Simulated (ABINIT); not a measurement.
# Phonon dispersion of Zr by PBEsol and PBE

Zirconium (Zr), hexagonal, space group P6₃/mmc (No. 194). Each set was computed in ABINIT at the lattice constants that its functional gives at zero pressure. Both runs share their settings: phonons by linear response on a 3 × 3 × 2 mesh of wavevectors (a plane-wave cutoff of 789 eV and 12 × 12 × 6 k-points).

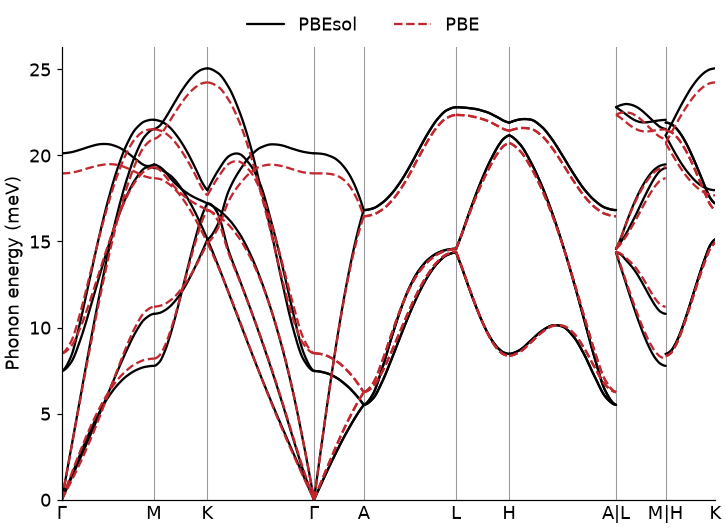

```
functional            lattice constants  highest frequency on the path
    PBEsol  a = 3.185 Å and c = 5.122 Å                       25.1 meV
       PBE  a = 3.232 Å and c = 5.179 Å                       24.2 meV
```

PBEsol has the smaller cell and the higher top frequency, PBE the larger cell and the lower: 4.1 % more volume goes with a top frequency 3.3 % lower. At H the lowest branch lies at 8.5 meV (PBEsol) and 8.4 meV (PBE).

Wall times in the study that this comes from, which may hold more runs than are used here (ABINIT, Zr, 2 atoms, k-mesh 12×12×6, cutoff 29 Ha), on shared hosts:

| run | level | q-mesh | hardware | wall time |
| --- | --- | --- | --- | --- |
| single point | PBEsol | – | 16 MPI ranks of Arm Neoverse V2 | 7.7 s |
| phonons by linear response | PBEsol | 3×3×2 | 16 MPI ranks of Arm Neoverse V2 | 12 min |
| phonon dispersion | PBEsol | 3×3×2 | 1 thread of Arm Neoverse V2 | 0.57 s |
| single point | PBE | – | 16 MPI ranks of Arm Neoverse V1 | 9.9 s |
| phonons by linear response | PBE | 3×3×2 | 16 MPI ranks of Arm Neoverse V1 | 15 min |
| phonon dispersion | PBE | 3×3×2 | 1 thread of Arm Neoverse V1 | 0.52 s |

Each time is that of one step. Some steps read the files of earlier runs, which need not all be listed here.
